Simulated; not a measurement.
# Be on the Ga site in GaP: how the atoms around it move

Be on the Ga site in GaP, a crystal with space group F4̄3m: charge state +1, in a supercell of 54 atoms whose total spin moment was set to 2 μB. The atoms were relaxed with r²SCAN.

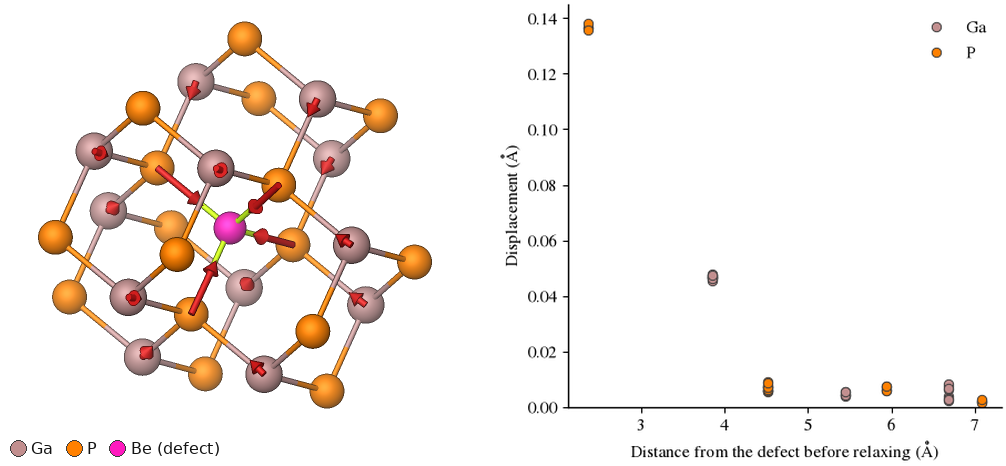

Left: the surroundings of the defect before relaxing, with arrows 11 times as long as the displacements. Right: how far each other atom moves.

The nearest neighbours of the Be atom are four P. Their distance from it shrinks from 2.36 to 2.22 Å on average. The largest displacement of another atom is 0.14 Å; beyond 5.8 Å, half the shortest distance between a defect and its periodic image, no atom moves by more than 0.01 Å.

Run time: 8.2 min on 8 threads of Arm Neoverse V2, shared host (relaxation of atoms, r2SCAN, spin-polarised, BeGa26P27, 54 atoms, charge +1, k-mesh 2×2×2, cutoff 500 eV).
